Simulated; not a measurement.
# W (Fm-3m): comparison of functionals at one structure in Python

How far apart do the functionals lie for W (Fm-3m) at one structure? The task is a comparison of functionals at one structure, for W (Fm-3m).

This is W in the fcc structure; at room conditions it is bcc.

Program: an electronic-structure code through its Python package. The levels of theory stand in the script. These are calculated values, not measurements.

**1. The structure**

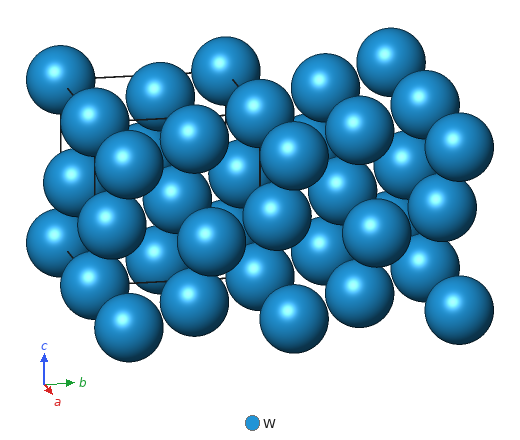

The starting structure, viewed slightly off an axis; tungsten blue. 2×2×1 cells are drawn. The cell is the conventional one. Atoms on cell faces are repeated.

No structure file is read: the coordinates are typed or built in the script.

**2. Script**

Input file xc_w.py:

```python
from dataclasses import dataclass

import dft


@dataclass(frozen=True)
class RunConfig:
    cutoff: int = 600
    kmesh: tuple[int, ...] = (13, 13, 13)
    smearing_width: float = 0.05


settings = RunConfig()

cell = (
    dft.Lattice.fcc(4.06)
    .space_group(225)
    .atom('W', [0.0, 0.0, 0.0])
    .primitive()
)

calc = (
    cell.calculation()
    .basis(settings.cutoff)
    .kpoints(*settings.kmesh)
    .occupations(dft.OccupationsMethod.FERMI_DIRAC, width=settings.smearing_width)
    .stress()
)

rows = []
for value in ['revpbe', 'lda', 'blyp']:
    report = calc.functional(value).run(threads=1, pin='off').report
    rows.append((value, report['free_energy_ev'] / len(report['lattice']['sites']), report['n_iterations'], sum(report['stress_gpa'][i][i] for i in range(3)) / 3, report['n_kpoints']))

print('  functional   F/atom (eV)    iterations       P (GPa)      k-points')
for row in rows:
    print(f'{str(row[0]):>12s}  {row[1]:12.5f}  {row[2]:12d}  {row[3]:12.3f}  {row[4]:12d}')
```

**3. Launch**

Launch:

```
$ python xc_w.py
```

The log of the run:

```text
  functional   F/atom (eV)    iterations       P (GPa)      k-points
      revpbe  -10393.40402             6        -1.966            84
         lda  -10129.28782             6       -17.650            84
        blyp  -10408.46877             6         4.463            84
```

Wall time 5.8 s (1 thread of AMD EPYC 7R43 (Zen 3), shared host); peak memory 0.37 GiB.

**4. Run by run**

One row for each of the 3 runs:

```csv
run,functional,energy (eV/atom),pressure (GPa),SCF cycles,CPU time (s)
1,revpbe,-10393.4040,-1.97,6,1.6
2,lda,-10129.2878,-17.65,6,1.4
3,blyp,-10408.4688,4.46,6,1.5
```

Energies are free energies F = E - TS of the smeared occupations. Totals under unlike functionals or potentials can't be compared directly.

**5. Outcome**

| quantity | value |
| --- | --- |
| runs compared | 3 |
| pressure at this cell | -17.6 (lda) to 4.5 GPa (blyp) |

In words: From lowest to highest: LDA (-17.6 GPa), revPBE (-2.0 GPa) and BLYP (4.5 GPa). At a fixed cell a lower pressure usually means a smaller equilibrium volume, so LDA prefers the smallest cell and BLYP the largest. What to keep in mind:
- The mesh is modest for a metal, so energies can be off by several to tens of meV an atom and pressures by half a GPa or more; differences at equal mesh fare better.
- Pressure is positive in compression.
- Spin-orbit coupling, which matters for elements this heavy, is left out.
- This isn't the structure that W takes at ambient conditions.
- Total energies of different functionals can't be compared; pressures, moments and gaps at this one structure can.
